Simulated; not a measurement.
# Single-point calculation, with input and output: Li$_{7}$H$_{7}$

System: Li$_{7}$H$_{7}$, multiplicity 3.
Method: UKS r2SCAN-D4/def2-TZVP.

The geometry comes from this level: PBE-D4/def2-TZVP.

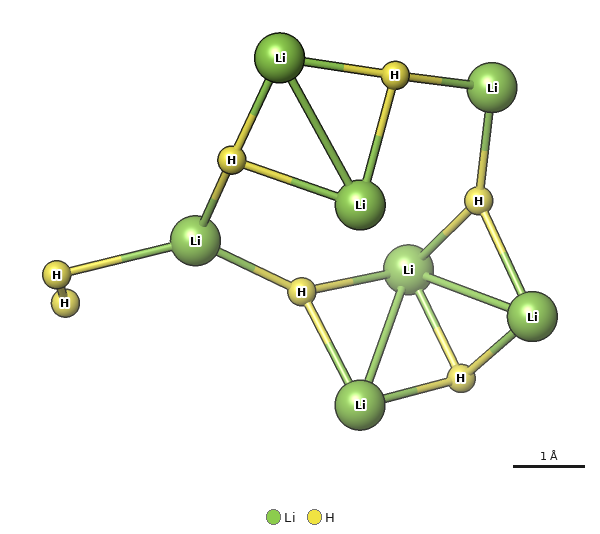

*The input geometry (ball-and-stick view, seen at a tilt). Sticks mark near contacts.*

## The input
```yaml
crystal:
  periodic: [false, false, false]
  atoms:
    - {symbol: Li, position_ang: [-0.708266, -1.588038, -1.214119]}
    - {symbol: Li, position_ang: [-0.666817, 1.755751, -0.399914]}
    - {symbol: Li, position_ang: [-2.165445, -0.948927, 0.772500]}
    - {symbol: Li, position_ang: [2.577533, -1.715317, -0.207527]}
    - {symbol: Li, position_ang: [-0.286694, -2.967763, 0.883206]}
    - {symbol: Li, position_ang: [0.728341, -0.136983, 0.627572]}
    - {symbol: Li, position_ang: [2.576603, 1.577839, 0.449052]}
    - {symbol: H, position_ang: [-2.082908, 3.247585, -0.670399]}
    - {symbol: H, position_ang: [2.665458, -0.137850, 0.403380]}
    - {symbol: H, position_ang: [0.845719, -2.033499, -0.285190]}
    - {symbol: H, position_ang: [-1.552106, 3.601131, -0.261027]}
    - {symbol: H, position_ang: [-1.082229, 0.040461, -0.393491]}
    - {symbol: H, position_ang: [-1.725823, -2.470418, -0.010756]}
    - {symbol: H, position_ang: [0.876623, 1.776030, 0.306701]}
basis:
  gaussian: {orbitals: def2-TZVP, initial_orbitals: start.molden}
magnetization: {spin_polarized: true, initial_magnetization: 2}
hamiltonian: {xc: r2scan, dispersion: d4}
scf: {omitted_lower_state_checks: [starts]}
output: {orbitals: {seedname: orbitals}}
```

Run as:
```bash
dft run in.yaml --threads 4 --pin off --events-out ev --progress --plain --max-ram 3916MiB
```

## What the program printed
```
Functional definition: r2SCAN
  name "r2SCAN"
  cite "Furness, Kaplan, Ning, Perdew & Sun, J. Phys. Chem. Lett. 11, 8208 (2020) doi:10.1021/acs.jpclett.0c02405"
  cite "Furness, Kaplan, Ning, Perdew & Sun, J. Phys. Chem. Lett. 11, 9248 (2020) doi:10.1021/acs.jpclett.0c03077"
  parent r2scan
  parameter k0 = 0.174
  parameter k1 = 0.065
  parameter a1 = 4.9479
  exchange = r2scan_x(k0 = k0, k1 = k1, a1 = a1)
  correlation = r2scan_c
these checks for a lower state are left out or cut short: starts
1211 factors; their error is unknown
mean field evaluation 1: about -1545.6133 eV, gradient 3.6e0 eV
mean field evaluation 2: about -1545.6577 eV, gradient 6.4e-2 eV
mean field evaluation 4: about -1545.6556 eV, gradient 1.8e-2 eV
mean field evaluation 8: about -1545.6556 eV, gradient 2.5e-5 eV
mean field -1545.65561642 eV, -56.8017962205 hartree, gradient 9.1e-6 eV, S^2 2.003306; 0 other end points of the search recorded, 0 dependent functions left out
reference -1545.65566463 eV, -56.8017979920 hartree; 15, 13 occupied and 125, 127 virtual orbitals, 1211 factors
Total energy: -1545.72943240 eV, -56.8045089078 hartree
Checks for a lower state left out: starts
```

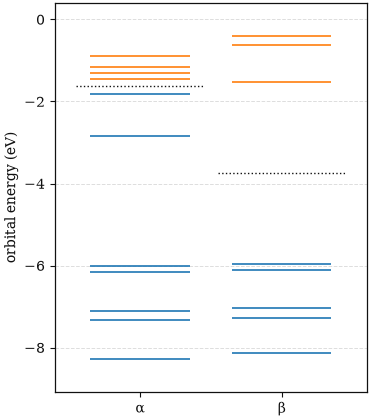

*Orbital energies near the frontier for α and β spins; the dotted line parts filled from empty levels, and levels within 0.02 eV of each other stand side by side.*

α: highest filled −1.82 eV, lowest empty −1.45 eV, 0.37 eV apart; β: highest filled −5.96 eV, lowest empty −1.53 eV, 4.43 eV apart.

## Summary

```tsv
quantity	value
outcome	converged
total energy	−1545.7294 eV
mean-field energy	−1545.6557 eV
dispersion energy	−0.0738 eV
⟨S²⟩	2.003
SCF solution under orbital rotations	stable
HOMO (either spin)	−1.82 eV
LUMO (either spin)	−1.53 eV
hardware	4 threads of Intel Xeon @ 2.50GHz, 180 GiB of memory available, shared host
wall time	14 s (CPU time 48 s)
peak memory	0.45 GiB
```
